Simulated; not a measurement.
**CrTe$_{2}$: geometry relaxation (part 1 of 3)**

CrTe$_{2}$ (P-3m1, 3 atoms in the cell), computed with DFT r2SCAN+D3(BJ), scalar-relativistic, plane waves, PAW, spin-polarised.

The structure derives from a Materials Project entry. Figures and captions count atoms from 1; the log counts them from 0 in places.

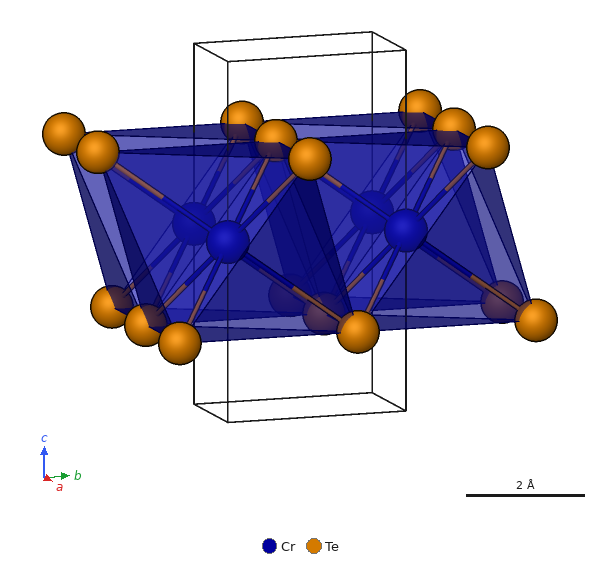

The starting structure (polyhedral view of the cell of the calculation, seen at an oblique angle; polyhedra are completed across the faces of the cell).

**Input**
```yaml
crystal:
  lattice:
    - [3.8861790444, 0.0, 0.0]
    - [-1.9430895222, 3.3655297761, 0.0]
    - [0.0, 0.0, 6.1767720972]
  atoms:
    - { symbol: Cr, position: [0.0, 0.0, 0.5], spin: 3.23 }
    - { symbol: Te, position: [0.3333333333, 0.6666666667, 0.246735522] }
    - { symbol: Te, position: [0.6666666667, 0.3333333333, 0.753264478] }
basis:
  ecutwfc: 500
  ecutrho_ratio: 4
kpoints:
  mp_grid: { grid: [10, 10, 6] }
hamiltonian:
  xc: r2scan
  dispersion: d3bj
scf:
  occupations: { method: gaussian, width: 0.05 }
output:
  forces: true
  stress: true
  eigenvalues: true
  populations: true
magnetization:
  spin_polarized: true
relax:
  f_tol: 0.04
  max_steps: 40
  cell: { stress_tol: 0.4, fix: [volume] }
```

Machine: 4 threads of Intel Xeon @ 2.50GHz (Skylake/Cascade Lake), 128 GiB of memory available, shared host.

Launch command:
```bash
dft run input.yaml --threads 4 --pin off --max-ram 10240MiB --backend cpu --events-out ev --progress --plain --runs-dir out
```

**The program's output**
```
Warning: the engine holds no damping parameters fitted to this dispersion correction and functional, so the run takes those fitted to r2scan beside the three-body term, which d3bj leaves out (hamiltonian.dispersion, under Limitations)
Engine: dft, x86_64-unknown-linux-gnu
Pseudopotentials: kind: paw
Pseudopotential: Cr, paw, valence charge 14, recommended cutoff 500 eV (meta_gga), Cr.paw
Pseudopotential: Te, paw, valence charge 16, recommended cutoff 500 eV (meta_gga), Te.paw
Functional definition: r2SCAN
  parameter k0 = 0.174
  parameter k1 = 0.065
  parameter a1 = 4.9479
  exchange = r2scan_x(k0 = k0, k1 = k1, a1 = a1)
  correlation = r2scan_c
Crystal: 3 atoms, lattice volume = 80.786 Å³
Basis set: ecut = 500 eV, 2033 PW (Γ), exchange–correlation on 120×120×192 points (64 copies of the dense FFT grid, shifted against one another)
Bands: 30, of which v1, the nominal top of the filled ones, is band 23 counted from 1 (22 counted from 0)
Symmetry: 12 space group operations
Space group: P-3m1 (ITA 164), of the structure as read, at distance tolerance 4.3e-5 Å
Magnetic group: BNS 164.85 (UNI 1315), of the structure as read, at distance tolerance 4.3e-5 Å
k-points: 72 of 600
Non-local potential: Cr, projectors of the file, l = 0: 3, l = 1: 2, l = 2: 3, l = 3: 1
Non-local potential: Te, projectors of the file, l = 0: 2, l = 1: 2, l = 2: 2, l = 3: 2
PAW form: soft (Blöchl's): semilocal exchange-correlation on the pseudo side does not see the compensation charge
PAW frozen core: Cr, regenerated for the run's functional (the file was generated under x = pbe(κ = 0.804, μ = 0.2195149727645171), c = pbe(β = 0.06672455060314922))
PAW frozen core: Te, regenerated for the run's functional (the file was generated under x = pbe(κ = 0.804, μ = 0.2195149727645171), c = pbe(β = 0.06672455060314922))
PAW one-centre angular grid: Cr, 590 points (default); XC on 160 Gauss nodes
PAW one-centre angular grid: Te, 590 points (default); XC on 160 Gauss nodes
Initial density: superposition of atomic densities (chi_scale 0.1, normalization cell)
Starting moments: Σ|m| = 3.23 μB on 1 of 3 sites
Initial wavefunctions: pseudopotential atomic-orbital guess
Functional: x = r2scan, c = r2scan; τ floored in thin density (d = 2e-4 eV/Å³)
SCF iter   1: F=—  HF=-17374.164962 eV  |F-HF|=—  |Δ(HF+E_count)|=         —  Δρ=3.72e-2 (↑3.72e-2 ↓3.30e-2)  dr2=3.99e0  dr2_τ=1.96e-2  dr2_m=9.72e-2  M=2.455 μB ∫|m|=3.457 μB  β_m=1.00  ethr=3.10e-3  ⟨swp⟩=6.5  Hψ=18755  notcnv=0
Mixer restart at iter 1: flushing history
preconditioner: auto → Kerker (q_TF=auto, 2.484 Å⁻¹)  [metal: Δε(μ)=0.008 eV  Ē_g=8.578 eV  σ=0.050 eV  W_gap=0.09  n_scr=22 (ndim 8)  ℏωp=17.5 eV  f_vac=0.008  D(μ)=1.93/eV (n_scr^D=10)]
spin=Collinear: Kerker preconditioning applied to the charge; magnetization (m = ρ↑ − ρ↓) channel mixes plain (no charge-response kernel on spin).
SCF iter   2: F=—  HF=-17374.147331 eV  |F-HF|=—  |Δ(HF+E_count)|=   1.76e-2  Δρ=2.18e-2 (↑1.10e-2 ↓2.18e-2)  dr2=9.05e-1  dr2_τ=4.35e-3  dr2_m=4.94e-2  M=2.442 μB ∫|m|=3.700 μB  β_m=1.00  ethr=3.10e-3  ⟨swp⟩=2.9  Hψ=10581  notcnv=0  defer=306  κ⁻¹=1.0e0(r=1)
SCF iter   3: F=—  HF=-17374.062729 eV  |F-HF|=—  |Δ(HF+E_count)|=   8.46e-2  Δρ=7.32e-3 (↑7.32e-3 ↓6.97e-3)  dr2=1.33e-1  dr2_τ=2.31e-3  dr2_m=1.44e-3  M=2.480 μB ∫|m|=3.833 μB  β_m=1.00  ethr=1.97e-3  ⟨swp⟩=2.2  Hψ=6167  notcnv=0  defer=308  κ⁻¹=5.5e-2(r=2)
SCF iter   4: F=—  HF=-17374.097452 eV  |F-HF|=—  |Δ(HF+E_count)|=         —  Δρ=6.49e-3 (↑6.49e-3 ↓5.05e-3)  dr2=8.36e-2  dr2_τ=1.27e-3  dr2_m=6.10e-3  M=2.518 μB ∫|m|=3.964 μB  β_m=1.00  ethr=2.88e-4  ⟨swp⟩=2.0  Hψ=5415  notcnv=0  defer=310
Mixer restart at iter 4: flushing history
SCF iter   5: F=—  HF=-17374.101468 eV  |F-HF|=—  |Δ(HF+E_count)|=   4.02e-3  Δρ=3.94e-3 (↑3.94e-3 ↓3.70e-3)  dr2=5.83e-2  dr2_τ=5.81e-4  dr2_m=2.44e-4  M=2.522 μB ∫|m|=4.000 μB  β_m=1.00  ethr=1.82e-4  ⟨swp⟩=2.0  Hψ=5013  notcnv=0  defer=310  κ⁻¹=1.0e0(r=1)
SCF iter   6: F=—  HF=-17374.113252 eV  |F-HF|=—  |Δ(HF+E_count)|=   1.18e-2  Δρ=1.63e-3 (↑1.63e-3 ↓1.58e-3)  dr2=2.17e-2  dr2_τ=5.70e-5  dr2_m=2.40e-4  M=2.540 μB ∫|m|=4.023 μB  β_m=1.00  ethr=1.27e-4  ⟨swp⟩=2.1  Hψ=8280  notcnv=0  defer=311  κ⁻¹=9.5e-2(r=2)
SCF iter   7: F=—  HF=-17374.113167 eV  |F-HF|=—  |Δ(HF+E_count)|=   8.49e-5  Δρ=1.13e-3 (↑1.00e-3 ↓1.13e-3)  dr2=5.98e-3  dr2_τ=6.66e-5  dr2_m=6.44e-5  M=2.571 μB ∫|m|=3.992 μB  β_m=1.00  ethr=4.72e-5  ⟨swp⟩=2.0  Hψ=8306  notcnv=0  defer=311  κ⁻¹=8.3e-3(r=3)
SCF iter   8: F=—  HF=-17374.112137 eV  |F-HF|=—  |Δ(HF+E_count)|=   1.03e-3  Δρ=7.22e-4 (↑7.22e-4 ↓6.39e-4)  dr2=2.08e-3  dr2_τ=1.56e-5  dr2_m=2.66e-5  M=2.576 μB ∫|m|=3.960 μB  β_m=1.00  ethr=1.30e-5  ⟨swp⟩=2.0  Hψ=7100  notcnv=0  defer=311  κ⁻¹=3.7e-3(r=4)
SCF iter   9: F=—  HF=-17374.113100 eV  |F-HF|=—  |Δ(HF+E_count)|=   9.64e-4  Δρ=5.17e-4 (↑3.91e-4 ↓5.17e-4)  dr2=5.74e-4  dr2_τ=5.72e-6  dr2_m=3.16e-5  M=2.558 μB ∫|m|=3.968 μB  β_m=1.00  ethr=4.51e-6  ⟨swp⟩=2.0  Hψ=8189  notcnv=0  defer=310  κ⁻¹=4.7e-4(r=5)
SCF iter  10: F=—  HF=-17374.113163 eV  |F-HF|=—  |Δ(HF+E_count)|=   6.30e-5  Δρ=4.25e-4 (↑2.86e-4 ↓4.25e-4)  dr2=3.41e-4  dr2_τ=3.42e-6  dr2_m=2.32e-5  M=2.559 μB ∫|m|=3.971 μB  β_m=1.00  ethr=1.25e-6  ⟨swp⟩=1.0  Hψ=4328  notcnv=0  defer=310  κ⁻¹=3.0e-4(r=6)
SCF iter  11: F=—  HF=-17374.113329 eV  |F-HF|=—  |Δ(HF+E_count)|=   1.65e-4  Δρ=2.60e-4 (↑2.60e-4 ↓9.01e-5)  dr2=1.40e-4  dr2_τ=7.33e-7  dr2_m=1.14e-5  M=2.554 μB ∫|m|=3.989 μB  β_m=1.00  ethr=7.42e-7  ⟨swp⟩=2.3  Hψ=7545  notcnv=0  defer=310  κ⁻¹=1.3e-5(r=7)
SCF iter  12: F=—  HF=-17374.113362 eV  |F-HF|=—  |Δ(HF+E_count)|=   3.31e-5  Δρ=1.83e-4 (↑1.83e-4 ↓1.10e-4)  dr2=7.01e-5  dr2_τ=8.13e-7  dr2_m=1.48e-6  M=2.560 μB ∫|m|=3.981 μB  β_m=1.00  ethr=3.04e-7  ⟨swp⟩=2.0  Hψ=7613  notcnv=0  defer=310  κ⁻¹=9.6e-6(r=8)
SCF iter  13: F=—  HF=-17374.113326 eV  |F-HF|=—  |Δ(HF+E_count)|=   3.56e-5  Δρ=7.62e-5 (↑7.62e-5 ↓3.70e-5)  dr2=1.08e-5  dr2_τ=1.17e-7  dr2_m=4.44e-7  M=2.558 μB ∫|m|=3.981 μB  β_m=1.00  ethr=1.52e-7  ⟨swp⟩=2.0  Hψ=6470  notcnv=0  defer=310  κ⁻¹=1.6e-5(r=8)
SCF iter  14: F=—  HF=-17374.113331 eV  |F-HF|=—  |Δ(HF+E_count)|=   4.95e-6  Δρ=2.92e-5 (↑2.92e-5 ↓1.79e-5)  dr2=1.83e-6  dr2_τ=1.42e-8  dr2_m=6.33e-8  M=2.557 μB ∫|m|=3.983 μB  β_m=1.00  ethr=2.36e-8  ⟨swp⟩=2.0  Hψ=7581  notcnv=0  defer=310  κ⁻¹=1.2e-5(r=8)
SCF iter  15: F=—  HF=-17374.113335 eV  |F-HF|=—  |Δ(HF+E_count)|=   3.98e-6  Δρ=2.41e-5 (↑2.41e-5 ↓1.31e-5)  dr2=1.55e-6  dr2_τ=6.49e-9  dr2_m=5.75e-8  M=2.557 μB ∫|m|=3.984 μB  β_m=1.00  ethr=3.97e-9  ⟨swp⟩=2.0  Hψ=5594  notcnv=0  defer=310  κ⁻¹=9.3e-6(r=8)
SCF iter  16: F=—  HF=-17374.113334 eV  |F-HF|=—  |Δ(HF+E_count)|=   1.19e-6  Δρ=1.41e-5 (↑1.41e-5 ↓8.22e-6)  dr2=2.11e-7  dr2_τ=5.66e-9  dr2_m=4.73e-8  M=2.557 μB ∫|m|=3.984 μB  β_m=1.00  ethr=3.37e-9  ⟨swp⟩=2.0  Hψ=5412  notcnv=0  defer=310  κ⁻¹=5.9e-6(r=8)
SCF iter  17: F=—  HF=-17374.113335 eV  |F-HF|=—  |Δ(HF+E_count)|=   4.92e-7  Δρ=1.09e-5 (↑1.09e-5 ↓5.56e-6)  dr2=2.12e-7  dr2_τ=1.69e-9  dr2_m=1.05e-8  M=2.558 μB ∫|m|=3.983 μB  β_m=1.00  ethr=4.60e-10  ⟨swp⟩=2.0  Hψ=7623  notcnv=0  defer=310  κ⁻¹=1.7e-5(r=8)
SCF iter  18: F=—  HF=-17374.113335 eV  |F-HF|=—  |Δ(HF+E_count)|=   1.30e-7  Δρ=4.09e-6 (↑4.09e-6 ↓3.75e-6)  dr2=3.24e-8  dr2_τ=3.73e-10  dr2_m=1.36e-9  M=2.558 μB ∫|m|=3.983 μB  β_m=1.00  ethr=4.60e-10  ⟨swp⟩=2.0  Hψ=5164  notcnv=0  defer=310  κ⁻¹=5.5e-6(r=8)
SCF iter  19: F=—  HF=-17374.113334 eV  |F-HF|=—  |Δ(HF+E_count)|=   3.17e-7  Δρ=8.95e-7 (↑8.16e-7 ↓8.95e-7)  dr2=1.27e-9  dr2_τ=3.86e-11  dr2_m=9.61e-11  M=2.558 μB ∫|m|=3.983 μB  β_m=1.00  ethr=7.04e-11  ⟨swp⟩=2.0  Hψ=7619  notcnv=0  defer=310  κ⁻¹=8.7e-7(r=8)
SCF iter  20: F=-17374.113334 eV  HF=-17374.113334 eV  |F-HF|=1.15e-8  |Δ(HF+E_count)|=  8.00e-11  Δρ=3.13e-6 (↑3.13e-6 ↓7.52e-7)  dr2=1.67e-8  dr2_τ=1.31e-10  dr2_m=1.23e-9  M=2.557 μB ∫|m|=3.983 μB  ethr=2.77e-12  ⟨swp⟩=7.5  Hψ=17027  notcnv=0
SCF 1 converged in 20 iterations: F = -17374.113334 eV  dr2 = 1.67e-8
  greatest PAW one-centre occupation: 1.000 electrons in one spin orbital (limit 2), on the Cr atom at site 0 (counted from 0), in its partial waves of l = 0
relax step   1: F+E_penalty+E_count = -17374.11333441 eV  Δ(F+E_penalty+E_count) = +0.000e0 eV  max|allowed force component| = 3.095e-1 eV/Å  Δτ_max = 0.0000 Å  P = -2.686 GPa  Ω = 80.786 Å³  fix = [volume]  reactions: volume -2.686 GPa  (20 SCF iters, dr2 threshold 1.00e-7 eV, accepted)
Initial density: handed on by an earlier stage of this run
Starting moments: Σ|m| = 3.23 μB on 1 of 3 sites; this step starts from the density that it was given
Initial wavefunctions: those handed on with the density
iter 1 solved again at ethr=2.26e-5 eV; its pass at ethr=3.10e-3 eV (dr2=1.04e-2 eV) is discarded
SCF iter   1: F=—  HF=-17373.895710 eV  |F-HF|=—  |Δ(HF+E_count)|=         —  Δρ=3.63e-3 (↑3.48e-3 ↓3.63e-3)  dr2=1.41e-2  dr2_τ=5.13e-2  dr2_m=6.42e-3  M=2.573 μB ∫|m|=3.844 μB  β_m=1.00  ethr=2.26e-5  ⟨swp⟩=2.0  Hψ=24533  notcnv=0
eigensolver tolerance schedule calibrated: the retry pair's looser diagonalisation under-reported the residual by θ = 0.26 (0.12/decade); ethr = c·dr2/N_el runs at the constant in force after the calibration composes with the one it found (an armed cap, an earlier calibration), c = 6.6e-2
preconditioner: auto → Kerker (q_TF=auto, 2.484 Å⁻¹)  [metal: Δε(μ)=0.009 eV  Ē_g=8.678 eV  σ=0.050 eV  W_gap=0.10  n_scr=22 (ndim 8)  ℏωp=17.5 eV  f_vac=0.035  D(μ)=2.05/eV (n_scr^D=22)]
spin=Collinear: Kerker preconditioning applied to the charge; magnetization (m = ρ↑ − ρ↓) channel mixes plain (no charge-response kernel on spin).
SCF iter   2: F=—  HF=-17374.084444 eV  |F-HF|=—  |Δ(HF+E_count)|=   1.89e-1  Δρ=1.70e-3 (↑1.59e-3 ↓1.70e-3)  dr2=8.25e-3  dr2_τ=4.83e-5  dr2_m=1.48e-4  M=2.581 μB ∫|m|=3.815 μB  β_m=1.00  ethr=2.02e-5  ⟨swp⟩=3.0  Hψ=9600  notcnv=0  κ⁻¹=1.0e0(r=1)
SCF iter   3: F=—  HF=-17374.088944 eV  |F-HF|=—  |Δ(HF+E_count)|=   4.50e-3  Δρ=1.28e-3 (↑1.20e-3 ↓1.28e-3)  dr2=6.18e-3  dr2_τ=1.83e-5  dr2_m=1.47e-5  M=2.583 μB ∫|m|=3.804 μB  β_m=1.00  ethr=1.18e-5  ⟨swp⟩=1.2  Hψ=4346  notcnv=0  κ⁻¹=5.0e-3(r=2)
SCF iter   4: F=—  HF=-17374.091791 eV  |F-HF|=—  |Δ(HF+E_count)|=   2.85e-3  Δρ=5.29e-4 (↑5.29e-4 ↓4.18e-4)  dr2=1.26e-3  dr2_τ=7.96e-6  dr2_m=5.60e-5  M=2.578 μB ∫|m|=3.791 μB  β_m=1.00  ethr=8.85e-6  ⟨swp⟩=2.1  Hψ=8276  notcnv=0  κ⁻¹=1.2e-3(r=3)
SCF iter   5: F=—  HF=-17374.091629 eV  |F-HF|=—  |Δ(HF+E_count)|=   1.62e-4  Δρ=4.08e-4 (↑3.01e-4 ↓4.08e-4)  dr2=4.36e-4  dr2_τ=5.49e-6  dr2_m=8.84e-6  M=2.566 μB ∫|m|=3.806 μB  β_m=1.00  ethr=1.81e-6  ⟨swp⟩=2.0  Hψ=7190  notcnv=0  κ⁻¹=4.6e-4(r=4)
SCF iter   6: F=—  HF=-17374.092372 eV  |F-HF|=—  |Δ(HF+E_count)|=   7.43e-4  Δρ=3.03e-4 (↑3.03e-4 ↓1.03e-4)  dr2=1.34e-4  dr2_τ=9.33e-7  dr2_m=1.58e-5  M=2.560 μB ∫|m|=3.814 μB  β_m=1.00  ethr=6.25e-7  ⟨swp⟩=2.0  Hψ=8013  notcnv=0  κ⁻¹=2.5e-4(r=5)
SCF iter   7: F=—  HF=-17374.092455 eV  |F-HF|=—  |Δ(HF+E_count)|=   8.32e-5  Δρ=2.12e-4 (↑2.12e-4 ↓8.76e-5)  dr2=8.11e-5  dr2_τ=4.69e-7  dr2_m=7.09e-6  M=2.562 μB ∫|m|=3.810 μB  β_m=1.00  ethr=1.91e-7  ⟨swp⟩=1.5  Hψ=4840  notcnv=0  κ⁻¹=6.2e-5(r=6)
SCF iter   8: F=—  HF=-17374.092492 eV  |F-HF|=—  |Δ(HF+E_count)|=   3.64e-5  Δρ=8.91e-5 (↑7.21e-5 ↓8.91e-5)  dr2=1.68e-5  dr2_τ=1.67e-7  dr2_m=5.00e-7  M=2.567 μB ∫|m|=3.799 μB  β_m=1.00  ethr=1.16e-7  ⟨swp⟩=2.0  Hψ=7629  notcnv=0  κ⁻¹=7.0e-6(r=7)
SCF iter   9: F=—  HF=-17374.092483 eV  |F-HF|=—  |Δ(HF+E_count)|=   8.41e-6  Δρ=1.02e-4 (↑1.02e-4 ↓4.11e-5)  dr2=9.70e-6  dr2_τ=2.01e-7  dr2_m=2.44e-6  M=2.566 μB ∫|m|=3.801 μB  β_m=1.00  ethr=2.41e-8  ⟨swp⟩=2.0  Hψ=7627  notcnv=0  κ⁻¹=3.0e-6(r=8)
SCF iter  10: F=—  HF=-17374.092494 eV  |F-HF|=—  |Δ(HF+E_count)|=   1.12e-5  Δρ=4.70e-5 (↑4.70e-5 ↓2.81e-5)  dr2=3.66e-6  dr2_τ=6.25e-8  dr2_m=1.54e-7  M=2.565 μB ∫|m|=3.804 μB  β_m=1.00  ethr=1.39e-8  ⟨swp⟩=2.0  Hψ=7627  notcnv=0  κ⁻¹=4.3e-5(r=8)
SCF iter  11: F=—  HF=-17374.092497 eV  |F-HF|=—  |Δ(HF+E_count)|=   2.63e-6  Δρ=2.28e-5 (↑2.28e-5 ↓1.61e-5)  dr2=1.33e-6  dr2_τ=1.71e-8  dr2_m=1.67e-8  M=2.565 μB ∫|m|=3.804 μB  β_m=1.00  ethr=5.24e-9  ⟨swp⟩=2.0  Hψ=7534  notcnv=0  κ⁻¹=2.3e-5(r=8)
SCF iter  12: F=—  HF=-17374.092499 eV  |F-HF|=—  |Δ(HF+E_count)|=   1.77e-6  Δρ=9.41e-6 (↑9.41e-6 ↓7.58e-6)  dr2=2.11e-7  dr2_τ=1.48e-9  dr2_m=4.77e-9  M=2.565 μB ∫|m|=3.803 μB  β_m=1.00  ethr=1.90e-9  ⟨swp⟩=2.0  Hψ=7611  notcnv=0  κ⁻¹=2.1e-5(r=8)
SCF iter  13: F=—  HF=-17374.092499 eV  |F-HF|=—  |Δ(HF+E_count)|=   3.25e-8  Δρ=5.17e-6 (↑5.17e-6 ↓4.79e-6)  dr2=7.02e-8  dr2_τ=4.78e-10  dr2_m=3.92e-9  M=2.565 μB ∫|m|=3.804 μB  β_m=1.00  ethr=3.02e-10  ⟨swp⟩=2.1  Hψ=7630  notcnv=0  κ⁻¹=2.1e-5(r=8)
SCF iter  14: F=—  HF=-17374.092499 eV  |F-HF|=—  |Δ(HF+E_count)|=   2.80e-8  Δρ=4.48e-6 (↑4.48e-6 ↓2.50e-6)  dr2=4.15e-8  dr2_τ=3.91e-10  dr2_m=1.51e-9  M=2.565 μB ∫|m|=3.804 μB  β_m=1.00  ethr=1.01e-10  ⟨swp⟩=2.4  Hψ=7771  notcnv=0  κ⁻¹=2.1e-5(r=8)
SCF iter  15: F=-17374.092499 eV  HF=-17374.092499 eV  |F-HF|=3.82e-8  |Δ(HF+E_count)|=   7.98e-8  Δρ=8.52e-6 (↑8.52e-6 ↓3.13e-6)  dr2=4.72e-8  dr2_τ=1.06e-9  dr2_m=2.27e-8  M=2.565 μB ∫|m|=3.804 μB  ethr=5.94e-11  ⟨swp⟩=2.2  Hψ=13585  notcnv=0
SCF 2 converged in 15 iterations: F = -17374.092499 eV  dr2 = 4.72e-8
relax step   2: F+E_penalty+E_count = -17374.09249875 eV  Δ(F+E_penalty+E_count) = +2.084e-2 eV  max|allowed force component| = 5.206e-1 eV/Å  Δτ_max = 0.1081 Å  P = +0.400 GPa  Ω = 80.786 Å³  energy of the carried Pulay correction = -3.090e-18 eV  fix = [volume]  (15 SCF iters, dr2 threshold 3.00e-7 eV, rejected (line search))
iter 1 solved again at ethr=9.52e-6 eV; its pass at ethr=3.10e-3 eV (dr2=4.38e-3 eV) is discarded
```

The r2SCAN+D3(BJ) fixed-volume relaxation behind this (3 atoms in its input) took 73 s (wall time) on 4 threads of Intel Xeon Platinum 8259CL (Skylake/Cascade Lake). The machine was shared with other jobs. The program was a development build.
